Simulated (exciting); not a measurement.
# X-ray absorption near the Sr L₃ edge of SrO: the core exciton

SrO, hexagonal, space group P6₃mc (No. 186), with a = 4.275 Å and c = 5.156 Å. The absorbing Sr atom has five O at 2.47 to 2.58 Å as nearest neighbours. The Sr L₃ edge comes from the Bethe–Salpeter equation on LDA bands in exciting, an all-electron program, with 39 empty bands on 3 × 3 × 3 k-points and a Lorentzian half width of 0.69 eV. The curves differ in how much of the interaction between the excited electron and the core hole they keep.

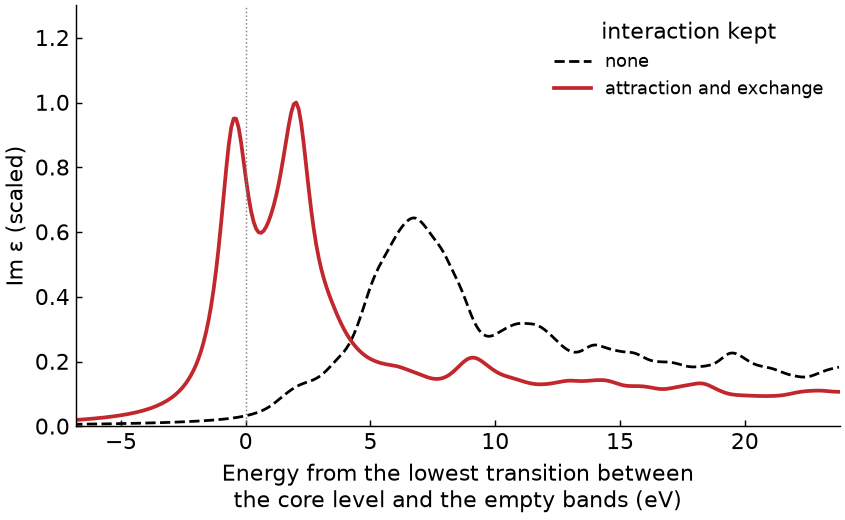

In the range drawn the curve without any interaction is highest at 6.7 eV, the one with the full interaction at −0.4 and 2.0 eV. Of the absorption drawn, the part below 3 eV rises from 6 to 54 %: the attraction between the electron and the hole moves weight down. The maximum at −0.4 eV lies under the onset: there the electron is bound to the core hole. On 27 k-points such energies aren't converged. Leaving out the exchange part of the interaction changes the curve by at most 1 % of its height. Small wiggles at higher energy come partly from the coarse mesh. The computed onset is no measured edge energy, so only energy differences are shown. SrO normally takes another structure (Fm3̄m).

Wall times in the study that this comes from, which may hold more runs than are used here (exciting, LDA, LAPW, SrO, 4 atoms), on shared hosts:

| run | k-mesh | empty bands | hardware | runs | wall time |
| --- | --- | --- | --- | --- | --- |
| SCF | 4×4×3 | – | 4 MPI ranks of Intel Xeon at 2.50GHz (Skylake/Cascade Lake) | 2 | 84 to 89 s each |
| core-level BSE | 3×3×3 | 39 | 4 MPI ranks of Intel Xeon at 2.50GHz (Skylake/Cascade Lake) | 1 | 24 min |
| independent-particle core spectrum, from stored matrix elements | 3×3×3 | 39 | 4 threads of Intel Xeon at 2.50GHz (Skylake/Cascade Lake) | 1 | 3 s |
| core-level BSE without exchange, from stored matrix elements | 3×3×3 | 39 | 4 threads of Intel Xeon at 2.50GHz (Skylake/Cascade Lake) | 1 | 2 min |

Each time is that of one step. Some steps read the files of earlier runs, which need not all be listed here.
